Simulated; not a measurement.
Pt3C: single-point calculation (part 1 of 2)

- system: Pt3C (slab, 4 atoms in the cell)
- method: DFT PBEsol, scalar-relativistic, plane waves, PAW, PAW set soft_1, spin-polarised

The structure derives from an entry of the Crystallography Open Database. Figures and captions count atoms from 1; the log counts them from 0 in places.

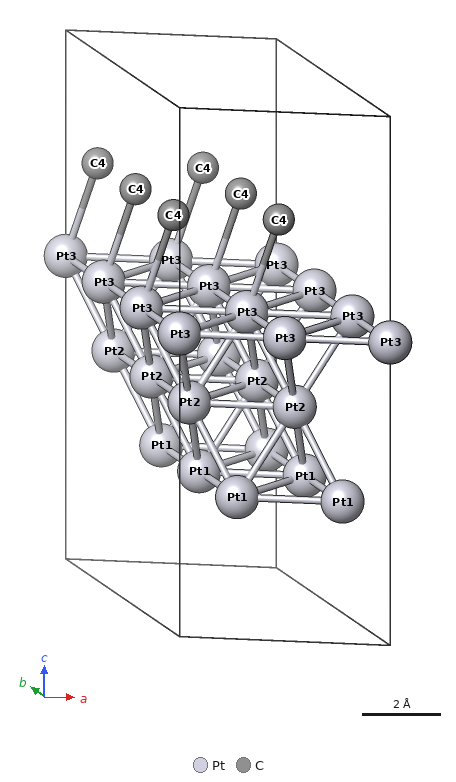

The structure (ball-and-stick view of the 2 × 3 repeat of the cell, with the vacuum cut short, seen slightly off an axis; atoms are numbered from 1 in the order of the input). An atom can appear more than once, as a periodic image.

**Input file**
```yaml
crystal:
  lattice:
    - [2.7704032192, 0.0, 0.0]
    - [-1.3852016096, 2.3992395665, 0.0]
    - [0.0, 0.0, 21.5514481522]
  atoms:
    - { symbol: Pt, position: [0.6666666667, 0.3333333333, 0.1856023768] }
    - { symbol: Pt, position: [0.3333333333, 0.6666666667, 0.2911991443] }
    - { symbol: Pt, position: [0.0, 0.0, 0.3967922755] }
    - { symbol: C, position: [0.2222222222, -0.2222222222, 0.520681862], spin: 2.0 }
basis:
  ecutwfc: 420
kpoints:
  mp_grid: { grid: [12, 12, 1] }
hamiltonian:
  xc: pbesol
  pseudopotentials: { kind: paw, paw: { folder: soft_1 } }
scf:
  occupations: { method: gaussian, width: 0.1 }
output:
  forces: true
  eigenvalues: true
  populations: true
  write_density: true
  write_potential: true
  elf: true
  volumetric_format: npy
magnetization:
  spin_polarized: true
efield:
  axis: 3
  dipole_correction: true
  ramp_width: 0.04
```

Run on 1 thread of Arm Neoverse V1, 24 GiB of memory available, shared host.

Launched with:
```bash
dft run input.yaml --threads 1 --pin off --max-ram 3072MiB --backend cpu --events-out ev --progress --plain --runs-dir out
```

**The program's output**
```
Warning: [file] the record states the generating functional pbe (its physics header spells it `PBE`), which answers neither for hamiltonian.xc's functional nor for the pbesol family's — results may be inconsistent (PPs are generated against a specific XC)
Warning: [file] the record states the generating functional pbe (its physics header spells it `PBE`), which answers neither for hamiltonian.xc's functional nor for the pbesol family's — results may be inconsistent (PPs are generated against a specific XC)
Engine: dft, aarch64-unknown-linux-gnu
Pseudopotentials: kind: paw
Pseudopotential: Pt, paw, valence charge 18, recommended cutoff 420 eV (normal), [file]
Pseudopotential: C, paw, valence charge 4, recommended cutoff 420 eV (normal), [file]
Functional definition: PBEsol
  exchange = pbesol_x
  correlation = pbesol_c
Crystal: 4 atoms, lattice volume = 143.249 Å³
Basis set: ecut = 420 eV, 2821 PW (Γ), exchange–correlation on 40×40×300 points (8 copies of the dense FFT grid, shifted against one another)
Bands: 36, of which v1, the nominal top of the filled ones, is band 29 counted from 1 (28 counted from 0)
Symmetry: 2 space group operations
k-points: 43 of 144 (time reversal used)
Non-local potential: Pt, projectors of the file, l = 0: 3, l = 1: 2, l = 2: 2, l = 3: 1
Non-local potential: C, projectors of the file, l = 0: 2, l = 1: 2, l = 2: 1
PAW form: soft (Blöchl's): semilocal exchange-correlation on the pseudo side does not see the compensation charge
PAW frozen core: Pt, regenerated for the run's functional, and the local potential with it (the file was generated under x = pbe(κ = 0.804, μ = 0.2195149727645171), c = pbe(β = 0.06672455060314922))
PAW frozen core: C, regenerated for the run's functional, and the local potential with it (the file was generated under x = pbe(κ = 0.804, μ = 0.2195149727645171), c = pbe(β = 0.06672455060314922))
PAW one-centre angular grid: Pt, 590 points (default); XC on 64 Gauss nodes
PAW one-centre angular grid: C, 110 points (default); XC on 64 Gauss nodes
Initial density: superposition of atomic densities (neutral atoms: chi_scale 0, normalization atom)
Starting moments: Σ|m| = 2 μB on 1 of 4 sites
Initial wavefunctions: pseudopotential atomic-orbital guess
Functional: x = pbesol(κ = 0.804, μ = 0.12345679012345678), c = pbesol(β = 0.046)
SCF iter   1: F=—  HF=-37397.080975 eV  |F-HF|=—  |Δ(HF+E_count)|=         —  Δρ=3.82e-2 (↑3.59e-2 ↓3.82e-2)  dr2=1.17e1  dr2_m=5.38e-1  M=0.461 μB ∫|m|=0.784 μB  β_m=0.39  ethr=3.10e-3  p=-0.000 e·Å  D=-5.87e-7 V/Å  ΔV_dip=0.00 eV  dr2_dipole=1.74e0  V_vac-E_F(+/−)=4.84/4.84 eV  ⟨swp⟩=7.8  Hψ=13530  notcnv=0  defer=3
Mixer restart at iter 1: flushing history
efield: sawtooth ramp at fractional position 0.8331 (placed from the atoms, in the widest stretch of the axis that holds none; the zero of the levels goes with the place), width 0.0400; the density the first Hamiltonian is built on has a dipole p = -0.000 e·Å; the dipole correction subtracts the counter field D = -5.87e-7 V/Å, which shifts the + side's vacuum level by +0.00 eV against the − side's; the planar-averaged density in the ramp window peaks in size at 1.5e-6 e/Å³
preconditioner: auto → LDOS  [metal: Δε(μ)=0.006 eV  Ē_g=6.634 eV  σ=0.100 eV  W_gap=0.03  n_scr=16 (ndim 8)  ℏωp=18.1 eV  f_vac=0.518  D(μ)=5.30/eV (n_scr^D=16)]
spin=Collinear: LDOS preconditioning applied to the charge; magnetization (m = ρ↑ − ρ↓) channel mixes plain (no charge-response kernel on spin).
SCF iter   2: F=—  HF=-37396.081274 eV  |F-HF|=—  |Δ(HF+E_count)|=    1.00e0  Δρ=2.39e-2 (↑2.16e-2 ↓2.39e-2)  dr2=5.45e0  dr2_m=3.08e-1  M=0.300 μB ∫|m|=0.602 μB  β_m=0.47  ethr=3.10e-3  p=0.007 e·Å  D=8.92e-3 V/Å  ΔV_dip=-0.19 eV  dr2_dipole=1.04e0  V_vac-E_F(+/−)=5.05/5.24 eV  ⟨swp⟩=2.1  Hψ=5558  notcnv=0  defer=114
density mixer auto → msr1: a metal under ldos (density of states about μ 2.23 of a free-electron gas's, 16 screened modes)
SCF iter   3: F=—  HF=-37395.542159 eV  |F-HF|=—  |Δ(HF+E_count)|=   5.39e-1  Δρ=7.44e-3 (↑7.44e-3 ↓6.35e-3)  dr2=2.22e-1  dr2_m=4.30e-2  M=0.047 μB ∫|m|=0.297 μB  β_m=0.53  ethr=3.10e-3  p=0.004 e·Å  D=5.08e-3 V/Å  ΔV_dip=-0.11 eV  dr2_dipole=1.46e-2  V_vac-E_F(+/−)=5.73/5.84 eV  ⟨swp⟩=2.0  Hψ=4718  notcnv=0  defer=114
SCF iter   4: F=—  HF=-37395.491007 eV  |F-HF|=—  |Δ(HF+E_count)|=   5.12e-2  Δρ=3.09e-3 (↑3.09e-3 ↓2.55e-3)  dr2=7.30e-2  dr2_m=7.25e-3  M=-0.023 μB ∫|m|=0.208 μB  β_m=0.58  ethr=3.83e-4  p=-0.003 e·Å  D=-4.42e-3 V/Å  ΔV_dip=0.10 eV  dr2_dipole=1.40e-3  V_vac-E_F(+/−)=5.94/5.85 eV  ⟨swp⟩=2.2  Hψ=5393  notcnv=0  defer=133
SCF iter   5: F=—  HF=-37395.484847 eV  |F-HF|=—  |Δ(HF+E_count)|=   6.16e-3  Δρ=1.39e-3 (↑1.39e-3 ↓1.32e-3)  dr2=2.30e-2  dr2_m=9.06e-4  M=-0.052 μB ∫|m|=0.158 μB  β_m=0.65  ethr=1.26e-4  p=-0.004 e·Å  D=-4.99e-3 V/Å  ΔV_dip=0.11 eV  dr2_dipole=4.85e-3  V_vac-E_F(+/−)=6.01/5.91 eV  ⟨swp⟩=1.7  Hψ=4145  notcnv=0  defer=133
SCF iter   6: F=—  HF=-37395.483789 eV  |F-HF|=—  |Δ(HF+E_count)|=   1.06e-3  Δρ=5.64e-4 (↑5.55e-4 ↓5.64e-4)  dr2=6.41e-3  dr2_m=4.70e-5  M=-0.057 μB ∫|m|=0.130 μB  β_m=0.71  ethr=3.96e-5  p=-0.004 e·Å  D=-4.96e-3 V/Å  ΔV_dip=0.11 eV  dr2_dipole=7.27e-4  V_vac-E_F(+/−)=6.01/5.90 eV  ⟨swp⟩=1.3  Hψ=3299  notcnv=0  defer=134
SCF iter   7: F=—  HF=-37395.483722 eV  |F-HF|=—  |Δ(HF+E_count)|=   6.69e-5  Δρ=2.51e-4 (↑2.04e-4 ↓2.51e-4)  dr2=1.05e-3  dr2_m=1.14e-5  M=-0.059 μB ∫|m|=0.103 μB  β_m=0.66  ethr=1.10e-5  p=-0.003 e·Å  D=-4.12e-3 V/Å  ΔV_dip=0.09 eV  dr2_dipole=9.07e-6  V_vac-E_F(+/−)=5.99/5.90 eV  ⟨swp⟩=1.7  Hψ=3844  notcnv=0  defer=134
SCF iter   8: F=—  HF=-37395.483694 eV  |F-HF|=—  |Δ(HF+E_count)|=   2.80e-5  Δρ=1.37e-4 (↑1.05e-4 ↓1.37e-4)  dr2=1.08e-4  dr2_m=1.03e-5  M=-0.059 μB ∫|m|=0.089 μB  β_m=0.65  ethr=1.82e-6  p=-0.003 e·Å  D=-4.05e-3 V/Å  ΔV_dip=0.09 eV  dr2_dipole=1.35e-6  V_vac-E_F(+/−)=5.99/5.90 eV  ⟨swp⟩=2.1  Hψ=4273  notcnv=0  defer=134
SCF iter   9: F=—  HF=-37395.483699 eV  |F-HF|=—  |Δ(HF+E_count)|=   4.66e-6  Δρ=9.47e-5 (↑8.32e-5 ↓9.47e-5)  dr2=2.11e-5  dr2_m=8.86e-6  M=-0.056 μB ∫|m|=0.081 μB  β_m=0.68  ethr=1.87e-7  p=-0.003 e·Å  D=-4.17e-3 V/Å  ΔV_dip=0.09 eV  dr2_dipole=4.58e-9  V_vac-E_F(+/−)=5.99/5.90 eV  ⟨swp⟩=2.0  Hψ=4577  notcnv=0  defer=134
SCF iter  10: F=—  HF=-37395.483707 eV  |F-HF|=—  |Δ(HF+E_count)|=   8.67e-6  Δρ=8.13e-5 (↑8.13e-5 ↓7.20e-5)  dr2=8.03e-6  dr2_m=7.30e-6  M=-0.052 μB ∫|m|=0.071 μB  β_m=0.84  ethr=3.63e-8  p=-0.003 e·Å  D=-4.19e-3 V/Å  ΔV_dip=0.09 eV  dr2_dipole=3.22e-6  V_vac-E_F(+/−)=5.99/5.90 eV  ⟨swp⟩=3.0  Hψ=5538  notcnv=0  defer=134
SCF iter  11: F=—  HF=-37395.483715 eV  |F-HF|=—  |Δ(HF+E_count)|=   7.38e-6  Δρ=6.71e-5 (↑6.29e-5 ↓6.71e-5)  dr2=3.75e-6  dr2_m=5.34e-6  M=-0.045 μB ∫|m|=0.062 μB  β_m=0.92  ethr=1.38e-8  p=-0.003 e·Å  D=-4.28e-3 V/Å  ΔV_dip=0.09 eV  dr2_dipole=6.18e-7  V_vac-E_F(+/−)=5.99/5.90 eV  ⟨swp⟩=2.5  Hψ=5419  notcnv=0  defer=134
SCF iter  12: F=—  HF=-37395.483722 eV  |F-HF|=—  |Δ(HF+E_count)|=   7.34e-6  Δρ=6.13e-5 (↑6.13e-5 ↓4.65e-5)  dr2=5.82e-6  dr2_m=3.60e-6  M=-0.038 μB ∫|m|=0.051 μB  β_m=0.56  ethr=6.46e-9  p=-0.003 e·Å  D=-4.23e-3 V/Å  ΔV_dip=0.09 eV  dr2_dipole=3.73e-7  V_vac-E_F(+/−)=5.99/5.90 eV  ⟨swp⟩=2.1  Hψ=5077  notcnv=0  defer=134
SCF iter  13: F=—  HF=-37395.483730 eV  |F-HF|=—  |Δ(HF+E_count)|=   7.98e-6  Δρ=4.13e-5 (↑3.59e-5 ↓4.13e-5)  dr2=2.52e-6  dr2_m=1.80e-6  M=-0.027 μB ∫|m|=0.037 μB  β_m=0.38  ethr=6.46e-9  p=-0.003 e·Å  D=-4.26e-3 V/Å  ΔV_dip=0.09 eV  dr2_dipole=7.00e-7  V_vac-E_F(+/−)=5.99/5.90 eV  ⟨swp⟩=2.2  Hψ=5661  notcnv=0  defer=134
SCF iter  14: F=—  HF=-37395.483735 eV  |F-HF|=—  |Δ(HF+E_count)|=   5.13e-6  Δρ=2.22e-5 (↑2.13e-5 ↓2.22e-5)  dr2=4.89e-7  dr2_m=5.98e-7  M=-0.015 μB ∫|m|=0.021 μB  β_m=0.60  ethr=4.35e-9  p=-0.003 e·Å  D=-4.23e-3 V/Å  ΔV_dip=0.09 eV  dr2_dipole=2.19e-8  V_vac-E_F(+/−)=5.99/5.90 eV  ⟨swp⟩=2.5  Hψ=5775  notcnv=0  defer=134
SCF iter  15: F=—  HF=-37395.483738 eV  |F-HF|=—  |Δ(HF+E_count)|=   2.73e-6  Δρ=4.44e-6 (↑4.29e-6 ↓4.44e-6)  dr2=2.99e-7  dr2_m=1.22e-8  M=-0.002 μB ∫|m|=0.003 μB  β_m=0.62  ethr=8.44e-10  p=-0.003 e·Å  D=-4.22e-3 V/Å  ΔV_dip=0.09 eV  dr2_dipole=2.77e-8  V_vac-E_F(+/−)=5.99/5.90 eV  ⟨swp⟩=3.0  Hψ=7118  notcnv=0  defer=134
SCF iter  16: F=—  HF=-37395.483738 eV  |F-HF|=—  |Δ(HF+E_count)|=   1.13e-7  Δρ=1.83e-6 (↑1.56e-6 ↓1.83e-6)  dr2=2.90e-8  dr2_m=2.26e-9  M=-0.000 μB ∫|m|=0.001 μB  β_m=0.59  ethr=5.16e-10  p=-0.003 e·Å  D=-4.22e-3 V/Å  ΔV_dip=0.09 eV  dr2_dipole=1.61e-9  V_vac-E_F(+/−)=5.99/5.90 eV  ⟨swp⟩=2.4  Hψ=4323  notcnv=0  defer=134
SCF iter  17: F=—  HF=-37395.483738 eV  |F-HF|=—  |Δ(HF+E_count)|=   1.87e-8  Δρ=1.04e-6 (↑1.04e-6 ↓8.94e-7)  dr2=4.70e-9  dr2_m=1.05e-9  M=0.000 μB ∫|m|=0.000 μB  β_m=0.80  ethr=5.01e-11  p=-0.003 e·Å  D=-4.23e-3 V/Å  ΔV_dip=0.09 eV  dr2_dipole=1.17e-9  V_vac-E_F(+/−)=5.99/5.90 eV  ⟨swp⟩=2.1  Hψ=4588  notcnv=0  defer=134
SCF iter  18: F=—  HF=-37395.483738 eV  |F-HF|=—  |Δ(HF+E_count)|=   4.02e-9  Δρ=7.34e-7 (↑5.55e-7 ↓7.34e-7)  dr2=7.44e-10  dr2_m=5.19e-10  M=0.000 μB ∫|m|=0.000 μB  β_m=0.90  ethr=8.11e-12  p=-0.003 e·Å  D=-4.23e-3 V/Å  ΔV_dip=0.09 eV  dr2_dipole=3.02e-10  V_vac-E_F(+/−)=5.99/5.90 eV  ⟨swp⟩=2.3  Hψ=4664  notcnv=0  defer=134
SCF iter  19: F=-37395.483738 eV  HF=-37395.483738 eV  |F-HF|=3.06e-10  |Δ(HF+E_count)|=  5.53e-10  Δρ=2.56e-7 (↑2.56e-7 ↓2.29e-7)  dr2=4.84e-10  dr2_m=5.25e-11  M=0.000 μB ∫|m|=0.000 μB  ethr=1.28e-12  p=-0.003 e·Å  D=-4.23e-3 V/Å  ΔV_dip=0.09 eV  dr2_dipole=9.74e-11  V_vac-E_F(+/−)=5.99/5.90 eV  ⟨swp⟩=13.7  Hψ=20068  notcnv=0
SCF 1 converged in 19 iterations: F = -37395.483738 eV  dr2 = 4.84e-10
  greatest PAW one-centre occupation: 1.000 electrons in one spin orbital (limit 2), on the Pt atom at site 1 (counted from 0), in its partial waves of l = 0
```

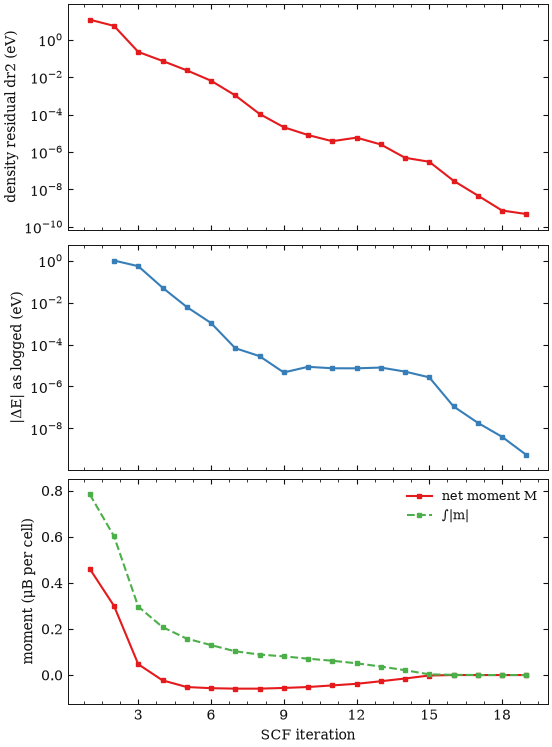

Convergence of the self-consistent field: density residual dr2, size of the energy change and magnetic moment against the SCF iteration. The residual falls almost steadily, with no more than small rises. The net moment goes from 0.5 to 0.0 μB per cell, and ∫|m| falls to zero.

Run time: the PBEsol single point behind this (4 atoms in its input) took 2.2 min (wall time) on one thread of Arm Neoverse V1. The machine was shared, and the program was a development build.
